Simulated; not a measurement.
# AlGaGe (singlet): from a generated start to a stationary point

Aim: relax a generated start of AlGaGe (singlet) and see which bonds hold.

The runs use an electronic-structure code, Gaussian basis; RKS PBE0/def2-TZVP.

**1. The system as given**

3 atoms, charge 0, spin multiplicity 1.

Atoms are counted from 1 here; the program's logs count them from 0.

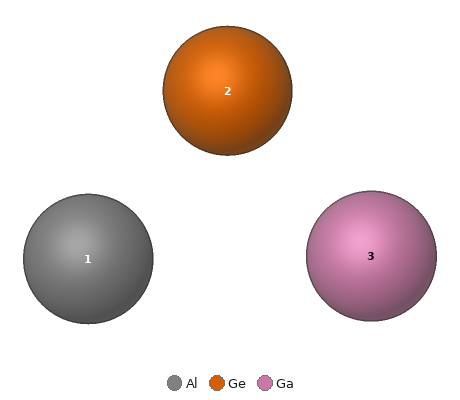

The starting geometry (aluminium grey, germanium orange, gallium pink); atoms are numbered from 1 in the order of the file.

The start was built by rule and, where that kept it together, relaxed with GFN2-xTB. Sticks and bond lists go by distance. No spin-orbit coupling is included. 

**2. Relaxation**

Input file in.yaml:

```yaml
crystal:
  periodic: [false, false, false]
  atoms:
    - {symbol: Al, position_ang: [-1.984860, -0.640034, -0.005830]}
    - {symbol: Ge, position_ang: [-0.318696, 1.066743, 0.008837]}
    - {symbol: Ga, position_ang: [1.100134, -0.863690, -0.006950]}
basis:
  gaussian: {orbitals: def2-TZVP}
hamiltonian: {xc: pbe0}
relax: {f_tol: 0.004, max_steps: 80}
```

Launch:

```sh
$ dft run in.yaml --threads 1 --pin off --events-out ev --progress --plain --max-ram 2176MiB
```

What it wrote:

```text
Functional definition: PBE0
  name "PBE0"
  cite "Adamo & Barone, J. Chem. Phys. 110, 6158 (1999) doi:10.1063/1.478522"
  cite "Perdew, Burke & Ernzerhof, Phys. Rev. Lett. 77, 3865 (1996) doi:10.1103/PhysRevLett.77.3865"
  parent pbe
  parameter a = 0.25
  parameter kappa = 0.804
  parameter beta = 0.06672455060314922
  exchange = (1 - a)*pbe_x(kappa = kappa, mu = beta*pi^2/3) + a*exact_x
  correlation = pbe_c(beta = beta)
1093 factors; their error is unknown
mean field evaluation 1: about -115471.9571 eV, gradient 2.5e1 eV
mean field evaluation 2: about -115464.8349 eV, gradient 4.5e1 eV
mean field evaluation 4: about -115473.8716 eV, gradient 3.6e0 eV
mean field evaluation 8: about -115473.9264 eV, gradient 1.7e-1 eV
mean field evaluation 16: about -115474.3995 eV, gradient 4.0e-4 eV
mean field -115474.39945576 eV, -4243.6059086401 hartree, gradient 1.6e-5 eV, S^2 0.000000; 1 other end points of the search recorded, 0 dependent functions left out
the calculation of the forces begins
reference -115474.39947738 eV, -4243.6059094347 hartree; 38, 38 occupied and 95, 95 virtual orbitals, 1093 factors
relax step   1: F+E_penalty+E_count = -115474.39945576 eV  Δ(F+E_penalty+E_count) = +0.000e0 eV  max|allowed force component| = 5.247e-1 eV/Å  Δτ_max = 0.0000 Å  (49 SCF iters, accepted)
these checks for a lower state are left out or cut short: starts, cluster_reference, orbital_swaps, neighbouring_geometries, increment
1093 factors; their error is unknown
mean field evaluation 32: about -115474.5884 eV, gradient 1.9e-5 eV
mean field -115474.58842524 eV, -4243.6128531404 hartree, gradient 1.9e-5 eV, S^2 0.000000; 0 other end points of the search recorded, 0 dependent functions left out
the calculation of the forces begins
reference -115474.58844656 eV, -4243.6128539237 hartree; 38, 38 occupied and 95, 95 virtual orbitals, 1093 factors
relax step   2: F+E_penalty+E_count = -115474.58842524 eV  Δ(F+E_penalty+E_count) = -1.890e-1 eV  max|allowed force component| = 3.895e-1 eV/Å  Δτ_max = 0.1930 Å  (42 SCF iters, accepted)
these checks for a lower state are left out or cut short: starts, cluster_reference, orbital_swaps, neighbouring_geometries, increment
1093 factors; their error is unknown
mean field -115474.67991966 eV, -4243.6162154981 hartree, gradient 1.2e-5 eV, S^2 0.000000; 0 other end points of the search recorded, 0 dependent functions left out
the calculation of the forces begins
reference -115474.67994076 eV, -4243.6162162737 hartree; 38, 38 occupied and 95, 95 virtual orbitals, 1093 factors
relax step   3: F+E_penalty+E_count = -115474.67991966 eV  Δ(F+E_penalty+E_count) = -9.149e-2 eV  max|allowed force component| = 4.835e-1 eV/Å  Δτ_max = 0.1929 Å  (41 SCF iters, accepted)
these checks for a lower state are left out or cut short: starts, cluster_reference, orbital_swaps, neighbouring_geometries, increment
1093 factors; their error is unknown
mean field -115474.69568786 eV, -4243.6167949689 hartree, gradient 1.6e-5 eV, S^2 0.000000; 0 other end points of the search recorded, 0 dependent functions left out
the calculation of the forces begins
reference -115474.69570904 eV, -4243.6167957473 hartree; 38, 38 occupied and 95, 95 virtual orbitals, 1093 factors
relax step   4: F+E_penalty+E_count = -115474.69568786 eV  Δ(F+E_penalty+E_count) = -1.577e-2 eV  max|allowed force component| = 7.824e-2 eV/Å  Δτ_max = 0.0491 Å  (37 SCF iters, accepted)
these checks for a lower state are left out or cut short: starts, cluster_reference, orbital_swaps, neighbouring_geometries, increment
1093 factors; their error is unknown
mean field -115474.69653159 eV, -4243.6168259754 hartree, gradient 7.3e-5 eV, S^2 0.000000; 0 other end points of the search recorded, 0 dependent functions left out
the calculation of the forces begins
reference -115474.69655277 eV, -4243.6168267536 hartree; 38, 38 occupied and 95, 95 virtual orbitals, 1093 factors
relax step   5: F+E_penalty+E_count = -115474.69653159 eV  Δ(F+E_penalty+E_count) = -8.437e-4 eV  max|allowed force component| = 3.441e-3 eV/Å  Δτ_max = 0.0109 Å  (34 SCF iters, accepted)
1093 factors; their error is unknown
mean field evaluation 64: about -115474.2240 eV, gradient 3.5e-1 eV
mean field -115474.69653159 eV, -4243.6168259754 hartree, gradient 7.3e-5 eV, S^2 0.000000; 1 other end points of the search recorded, 0 dependent functions left out
the calculation of the forces begins
reference -115474.69655277 eV, -4243.6168267536 hartree; 38, 38 occupied and 95, 95 virtual orbitals, 1093 factors
Total energy: -115474.69655277 eV, -4243.6168267536 hartree
Atom 0 at    -1.662996    -0.770230    -0.006840 Å, force     0.001905     0.000398     0.000004 eV/Å
Atom 1 at    -0.302721     1.274440     0.010576 Å, force     0.001070    -0.003441    -0.000028 eV/Å
Atom 2 at     0.762295    -0.941191    -0.007680 Å, force    -0.002976     0.003043     0.000025 eV/Å
Dipole moment:    -0.065658    -0.213378    -0.001799 e Å
```

Wall time 27 s (1 thread of Intel Xeon Platinum 8488C, shared host); peak memory 0.34 GiB.

Energy and force along the way:

```csv
step,energy from step 1 (eV),largest force component (eV/Å)
1,0.0000,0.5247
2,-0.1890,0.3895
3,-0.2805,0.4835
4,-0.2962,0.0782
5,-0.2971,0.0034
```

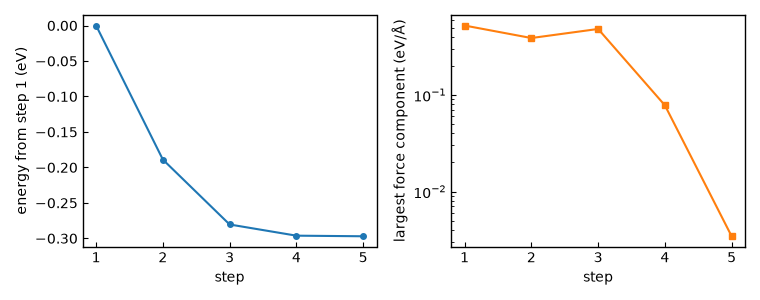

Energy and force, step by step.

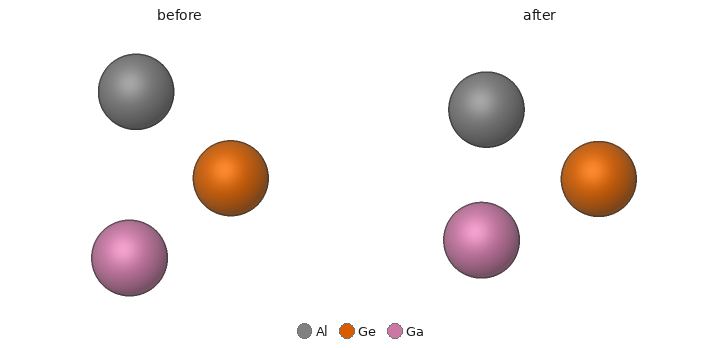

The geometry before (left) and after (right).

Bonds that changed most:

```csv
bond,before (Å),after (Å),change (Å)
Al1–Ga3,3.093,2.431,-0.662
Al1–Ge2,2.385,2.456,+0.071
Ge2–Ga3,2.396,2.458,+0.063
```

Mulliken charges at the end point, from the report:

```csv
atom,value (e)
Al1,0.08
Ge2,-0.16
Ga3,0.08
```

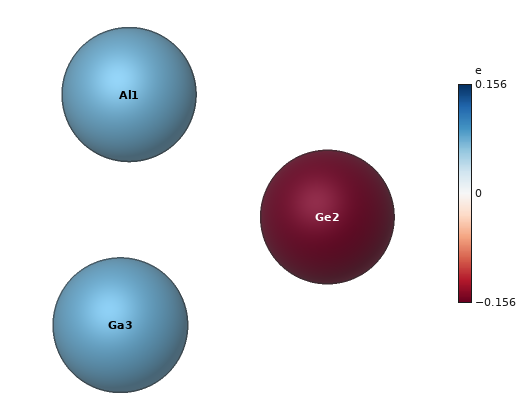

Mulliken charges at the end point, from the report, as colours on the atoms.

At the end: Bond lengths: Al1–Ge2 2.456 Å, Al1–Ga3 2.431 Å, Ge2–Ga3 2.458 Å. Angles: Ge2–Al1–Ga3 60.4°, Al1–Ge2–Ga3 59.3°, Al1–Ga3–Ge2 60.3°.

**3. Summary of results**

| quantity | value |
| --- | --- |
| steps | 5 |
| energy gained | 0.297 eV |
| shift from the start (rms) | 0.308 Å |
| total energy | -115474.6966 eV |
| dipole moment | 1.07 D |

By distance, Al1–Ga3 formed. Al1–Ga3 went from 3.093 to 2.431 Å. No vibrations were run, so this is a stationary point, not a proven minimum, and this spin need not be the ground state's.
